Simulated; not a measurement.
# GaAs (F-43m): levels without and with spin-orbit coupling from a Python script

Aim: the levels without and with spin-orbit coupling, for GaAs (F-43m), run from a script.

All numbers are computed with an electronic-structure code through its Python package. The levels of theory stand in the script.

**Experimental background.**

From “Evidence of valence band perturbations in GaAsN/GaAs(001): A combined variable-angle spectroscopic ellipsometry and modulated photoreflectance investigation”, 2008, arxiv:0805.2212, for a bulk crystal of GaAs at 300 K: band gap 1.412 ± 0.01 eV (direct).

The runs below are set against these values where they give the same quantity.

## Step 1: The structure

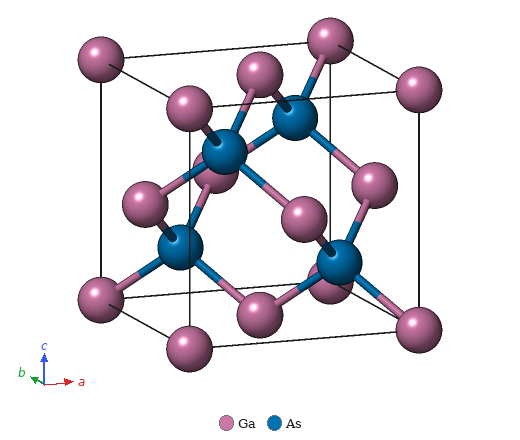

The structure that the script starts from, seen slightly off an axis (gallium pink, arsenic blue). The cell is the conventional one. Atoms on cell faces are repeated.

POSCAR, read by the script:

```text
GaAs
1.0
   0.00000000    2.82685000    2.82685000
   2.82685000    0.00000000    2.82685000
   2.82685000    2.82685000    0.00000000
Ga As
1 1
Direct
   0.00000000    0.00000000    0.00000000
   0.25000000    0.25000000    0.25000000
```

## Step 2: The script

Contents of soc.py:

```python
"""What spin-orbit coupling does to the bands of GaAs."""

import dft as az
from ase.io import read


def main() -> None:
    atoms = read("POSCAR", format="vasp")
    gaas = az.Crystal.from_ase(atoms)

    job = (
        gaas.calculation()
        .kpoints(8)
        .occupations(az.OccupationsMethod.FIXED)
        .functional("lda")
        .basis(450)
        .band_table()
    )
    for label, variant in (("scalar-relativistic", job), ("spin-orbit", job.spin(soc=True))):
        rep = variant.run(threads=1).report
        zero = rep["band_edges_ev"][0] if rep.get("band_edges_ev") else rep["fermi_energy_ev"]
        near = [round(e - zero, 3) for e in rep["eigenvalues_ev"][0] if abs(e - zero) < 4]
        print(label)
        print("  band edges (eV):", [round(e, 3) for e in rep.get("band_edges_ev") or []] or "none reported")
        print("  levels at k =", rep["kpoints_frac"][0], "within 4 eV of the zero:", near)


if __name__ == "__main__":
    main()
```

## Step 3: The input behind the calls

The engine receives this input (first run):

```yaml
crystal:
  lattice:
    - [0.0, 2.82685, 2.82685]
    - [2.82685, 0.0, 2.82685]
    - [2.82685, 2.82685, 0.0]
  atoms:
    - { symbol: Ga, position: [0.0, 0.0, 0.0] }
    - { symbol: As, position: [0.25, 0.25, 0.25] }
basis:
  ecutwfc: 450.0
kpoints:
  mp_grid:
    grid: [8, 8, 8]
hamiltonian:
  xc: lda
scf:
  occupations:
    method: fixed
output:
  eigenvalues: true
```

## Step 4: Running it

The run is started by

```bash
python soc.py
```

Output:

```text
scalar-relativistic
  band edges (eV): [7.871, 8.155]
  levels at k = [0.0, 0.0, 0.0] within 4 eV of the zero: [-0.0, -0.0, 0.0, 0.284, 3.686, 3.686, 3.686]
spin-orbit
  band edges (eV): [7.985, 8.157]
  levels at k = [0.0, 0.0, 0.0] within 4 eV of the zero: [-0.348, -0.348, -0.0, -0.0, -0.0, 0.0, 0.172, 0.172, 3.441, 3.441, 3.635, 3.635, 3.635, 3.635]
```

Wall time 16 s (1 thread of Arm Neoverse V1, shared host); peak memory 0.62 GiB.

## Step 5: Inputs of later runs

The engine's inputs for the other runs:

Run 2, against run 1:

```diff
@@ -15,0 +16,3 @@
+magnetization:
+  noncollinear: true
+  spin_orbit: true
```

## Step 6: Run by run

From the records of these 2 runs:

```
run  spin-orbit  energy (eV/atom)  gap on the mesh (eV)  iterations in all  CPU time (s)
  1     not set        -4240.6428                  0.28                  6           2.4
  2         yes        -4240.7384                  0.17                  8            13
```

Totals under unlike functionals or potentials can't be compared directly.

## Step 7: Outcome

| quantity | value |
| --- | --- |
| runs compared | 2 |
| gap on the mesh | 0.17 (with spin-orbit coupling) to 0.28 eV (without spin-orbit coupling) |

The gap on the mesh runs from 0.17 eV (with spin-orbit coupling) to 0.28 eV (without spin-orbit coupling). Measured gap of GaAs: 1.412 eV (direct; 300 K; “Evidence of valence band perturbations in GaAsN/GaAs(001): A combined variable-angle spectroscopic ellipsometry and modulated photoreflectance investigation”, 2008, arxiv:0805.2212). This calculation gives 0.17 eV (-87.8 %). So large a miss can be the level of theory's own, or it may mean another phase, state or a wrong row. 3 values of this kind are on record (1.412 to 1.51 eV); this one was drawn at random among those near their median, those with a stated uncertainty first. That is the last level (with spin-orbit coupling). The misses by level, with CPU time: without spin-orbit coupling -80 % (2.4 s); with spin-orbit coupling -88 % (13 s). Semilocal functionals underestimate gaps, the main cause of their shortfall. The calculations hold no temperature or excitons, and read the gap on the mesh alone. In CPU time, run 2 (with spin-orbit coupling) cost about 5.4 times as much as run 1 (without spin-orbit coupling). Reading the output:
- The computed bands are complete only to about 3.6 eV above the Fermi level.
- Gaps and levels are Kohn-Sham values on a finite set of k-points.
- With spin-orbit coupling each level holds one electron and, with inversion or at time-reversal points, comes in pairs; a window in energy can cut a split set.
